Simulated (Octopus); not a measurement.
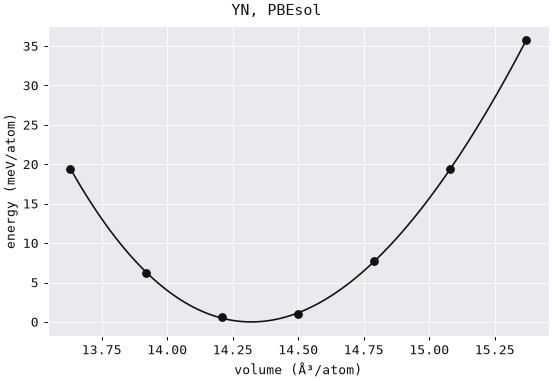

The picture above shows the energy against volume for YN, space group Fm-3m (No. 225).

Structure:
```cif
data_structure
_symmetry_space_group_name_H-M 'P 1'
_symmetry_Int_Tables_number 1
_cell_length_a 3.4486
_cell_length_b 3.4486
_cell_length_c 3.4486
_cell_angle_alpha 60.000
_cell_angle_beta 60.000
_cell_angle_gamma 60.000
_cell_volume 29.00
loop_
_atom_site_label
_atom_site_type_symbol
_atom_site_fract_x
_atom_site_fract_y
_atom_site_fract_z
_atom_site_occupancy
Y1 Y 0.00000 0.00000 0.00000 1
N1 N 0.50000 0.50000 0.50000 1
```

How it was computed, with Octopus 16.4: DFT on a real-space grid with pseudopotentials, no spin polarisation; energies at scaled volumes of the given cell, shape and fractions fixed, counted from the fit's minimum, third-order Birch-Murnaghan fit. Level: PBEsol.

k mesh 9×9×9; occupations Fermi–Dirac; smearing width 0.05 eV; potentials pseudodojo_pbesol; program settings grid points 26,26,26.

This calculation gives: equilibrium volume 14.32 Å³/atom and bulk modulus 170 GPa.

Now Y is replaced by Hf on all its sites, which gives HfN in the same structure. The second calculation uses k mesh 10×10×10. How do these quantities change?

The equilibrium volume falls from 14.32 to 11.37 Å³/atom (−21 %) and the bulk modulus rises from 170 to 283 GPa (+66 %).

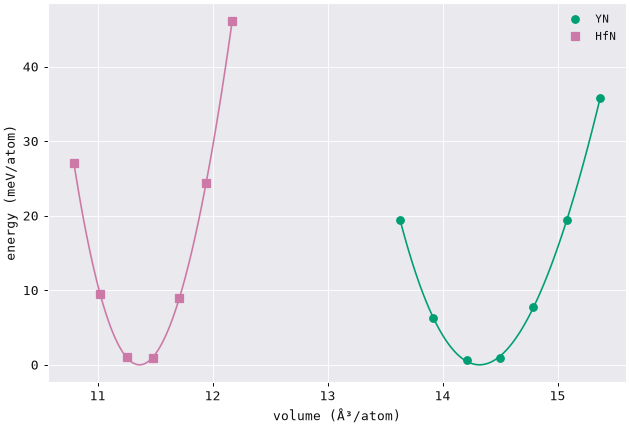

The two results together.

V0 and the bulk modulus come from third-order Birch–Murnaghan fits.

Timing: 16 timed runs behind this (PBEsol equation of state; inputs of 2 atoms) took 2.8 to 27 min of wall time each (median 3.4 min), on one thread of Arm Neoverse V2 or Intel Xeon 6975P-C (Granite Rapids). The hosts were shared with other jobs, which can slow a run.
